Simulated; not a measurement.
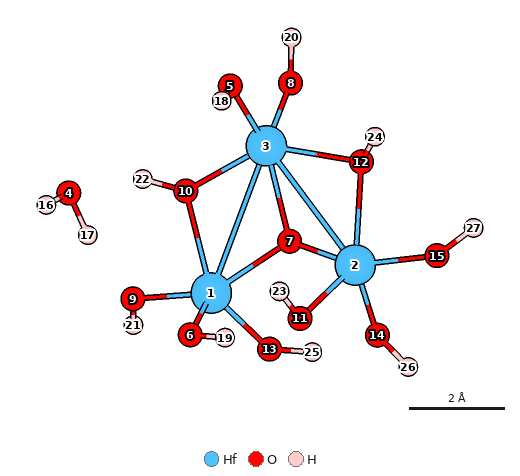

Fig. 1: The structure (ball-and-stick view, seen at a tilt; atoms are numbered from 1 in the order of the input). Sticks mark near contacts. Bond lengths as drawn: Hf–Hf 3.36 to 3.43 Å, Hf–O 1.96 to 2.22 Å and H–O 0.97 to 1.01 Å.

## Run report: Hf3H12O12 (charge −1), single-point calculation

Hf3H12O12, charge −1, multiplicity 2, computed with UKS PBE0-D4/def2-TZVP.

The geometry comes from this level: PBE-D4/def2-SVP.

## Input file
```yaml
crystal:
  periodic: [false, false, false]
  atoms:
    - {symbol: Hf, position_ang: [-0.327825, 0.872129, -1.549672]}
    - {symbol: Hf, position_ang: [2.239322, -0.015495, 1.020051]}
    - {symbol: Hf, position_ang: [-1.033999, -0.648540, 1.440943]}
    - {symbol: O, position_ang: [-3.872029, -0.269310, -2.220644]}
    - {symbol: O, position_ang: [-1.529350, -2.550296, 1.769437]}
    - {symbol: O, position_ang: [0.845112, -0.387609, -2.492905]}
    - {symbol: O, position_ang: [0.324875, 0.533773, 0.388125]}
    - {symbol: O, position_ang: [-2.275559, 0.211925, 2.735923]}
    - {symbol: O, position_ang: [-1.905884, 1.373040, -2.808415]}
    - {symbol: O, position_ang: [-1.902084, -0.220147, -0.432790]}
    - {symbol: O, position_ang: [2.879257, -1.044283, -0.607149]}
    - {symbol: O, position_ang: [0.789215, -0.466609, 2.633819]}
    - {symbol: O, position_ang: [0.574669, 2.630813, -1.490756]}
    - {symbol: O, position_ang: [2.697417, 1.848322, 0.329046]}
    - {symbol: O, position_ang: [3.673244, -0.303364, 2.382375]}
    - {symbol: H, position_ang: [-3.565336, -1.037579, -2.738144]}
    - {symbol: H, position_ang: [-3.250746, 0.461264, -2.551123]}
    - {symbol: H, position_ang: [-0.964571, -3.262150, 1.416747]}
    - {symbol: H, position_ang: [1.674073, -0.663037, -2.015414]}
    - {symbol: H, position_ang: [-2.757251, -0.284858, 3.422167]}
    - {symbol: H, position_ang: [-1.994055, 2.265976, -3.181438]}
    - {symbol: H, position_ang: [-2.778776, -0.357093, -0.903936]}
    - {symbol: H, position_ang: [2.635923, -1.990066, -0.522496]}
    - {symbol: H, position_ang: [1.052630, -1.218121, 3.201559]}
    - {symbol: H, position_ang: [1.366534, 2.637696, -0.893677]}
    - {symbol: H, position_ang: [3.634917, 2.111512, 0.325156]}
    - {symbol: H, position_ang: [3.770268, -0.227891, 3.343202]}
basis:
  gaussian: {orbitals: def2-TZVP, fitting: {mean_field: def2-universal-jkfit}, initial_orbitals: start.molden}
total_charge: -1
magnetization: {spin_polarized: true, initial_magnetization: 1}
hamiltonian: {xc: pbe0, dispersion: d4}
scf: {omitted_lower_state_checks: [starts]}
output: {orbitals: {seedname: orbitals}}
```

Run on 2 CPU threads and a GPU, shared host.

Run as:
```bash
dft run in.yaml --threads 2 --pin off --events-out ev --progress --plain --max-ram 22528MiB --backend cuda --devices 0, --max-vram 18GiB
```

## Log
```
Functional definition: PBE0
  name "PBE0"
  cite "Adamo & Barone, J. Chem. Phys. 110, 6158 (1999) doi:10.1063/1.478522"
  cite "Perdew, Burke & Ernzerhof, Phys. Rev. Lett. 77, 3865 (1996) doi:10.1103/PhysRevLett.77.3865"
  parent pbe
  parameter a = 0.25
  parameter kappa = 0.804
  parameter beta = 0.06672455060314922
  exchange = (1 - a)*pbe_x(kappa = kappa, mu = beta*pi^2/3) + a*exact_x
  correlation = pbe_c(beta = beta)
these checks for a lower state are left out or cut short: starts
1821 factors; integrals over basis functions are off by at most 8.8e-1 eV
mean field evaluation 1: about -28674.4046 eV, gradient 2.3e2 eV
mean field evaluation 2: about -28687.3396 eV, gradient 1.2e1 eV
mean field evaluation 4: about -28688.2217 eV, gradient 2.0e-2 eV
mean field evaluation 8: about -28688.2204 eV, gradient 1.6e-5 eV
mean field -28688.22039292 eV, -1054.2726538657 hartree, gradient 1.6e-5 eV, S^2 0.751022; 0 other end points of the search recorded, 0 dependent functions left out
reference -28688.22047788 eV, -1054.2726569878 hartree; 73, 72 occupied and 491, 492 virtual orbitals, 1821 factors
Total energy: -28688.88791448 eV, -1054.2971848304 hartree
Checks for a lower state left out: starts
```

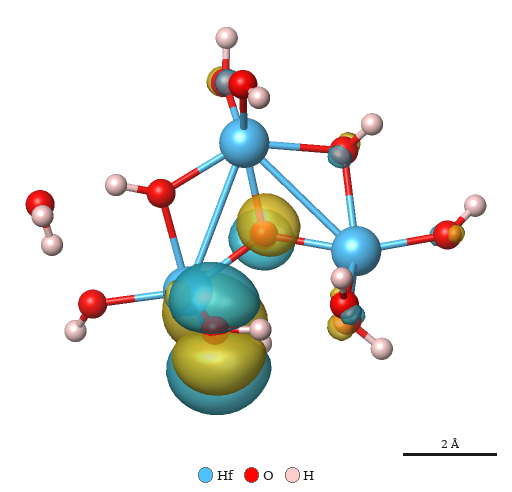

Fig. 2: The HOMO−1 (α) at ±0.08 Å⁻³ᐟ² (yellow and cyan are the two phases), seen face on. Its energy is −4.69 eV.

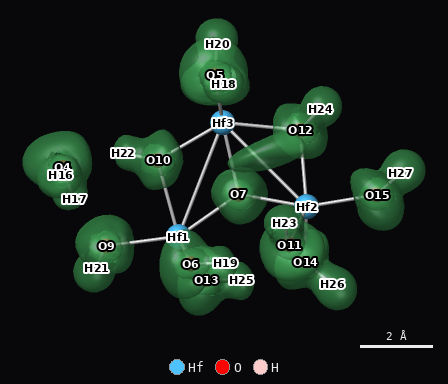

Fig. 3: Isosurface of the ELF at 0.75 (green), seen face on. Core shells and regions of very low density are left out. Along the contacts the grid gives the following. O9···H17 (1.65 Å): the ELF is only about 0.20 between them (a closed-shell contact with the geometry of a hydrogen bond). Hf–O (1.96 Å): the ELF peaks at about 0.85 in the valence shell of O, 0.5 Å from its nucleus, and drops to about 0.25 between the two atoms.

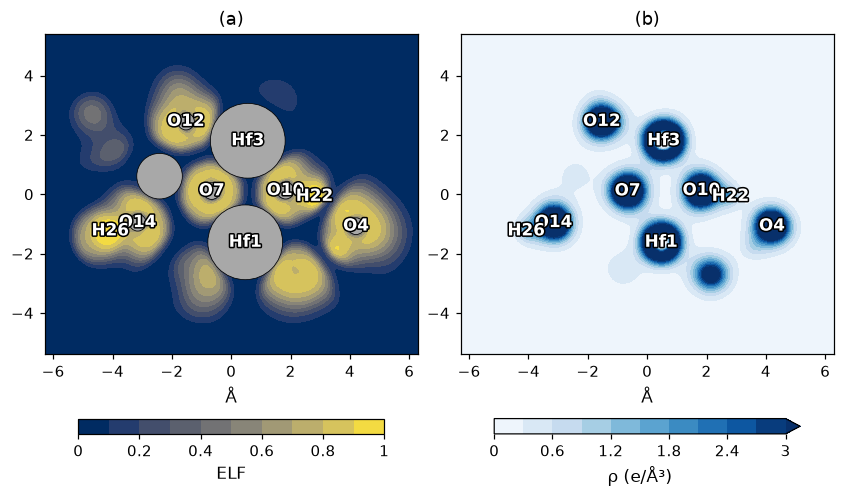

Fig. 4: (a) electron localisation function; (b) total electron density on the plane of atoms O7, Hf3 and O10. Grey discs, where drawn, cover atomic cores. Atoms in the plane: Hf, O and H. Hf–O (2.19 Å): ρ at the midpoint is about 0.5 e/Å³; the ELF peaks at about 0.90 in the valence shell of O, 0.6 Å from its nucleus, and drops to about 0.15 between the two atoms.

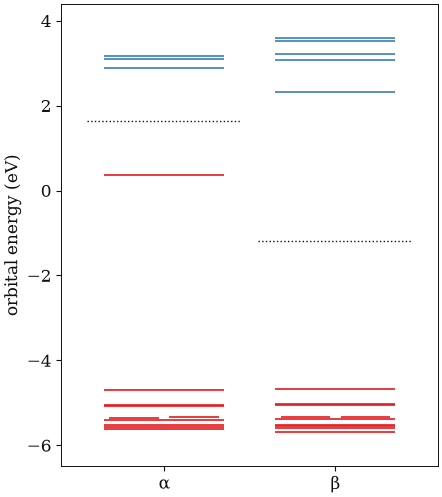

Fig. 5: Orbital energies near the frontier for α and β spins; the dotted line parts filled from empty levels, and levels within 0.02 eV of each other stand side by side. α: highest filled 0.37 eV, lowest empty 2.89 eV, 2.52 eV apart; β: highest filled −4.68 eV, lowest empty 2.32 eV, 7.00 eV apart.

## Summary

```tsv
quantity	value
outcome	converged
total energy	−28688.8879 eV
mean-field energy	−28688.2205 eV
dispersion energy	−0.6674 eV
⟨S²⟩	0.751
SCF solution under orbital rotations	stable
HOMO (either spin)	0.37 eV
LUMO (either spin)	2.32 eV
wall time	7.5 s (CPU time 9.9 s)
peak memory	1.2 GiB
```

## Remarks

The highest filled orbital lies above zero: either the extra electron isn't bound at this level, or the self-interaction error of the functional lifts the level.

Hardware used: one NVIDIA H100 GPU, with 2 threads of AMD EPYC 7R13. The machine and GPU were shared with other jobs. The program was a development build.
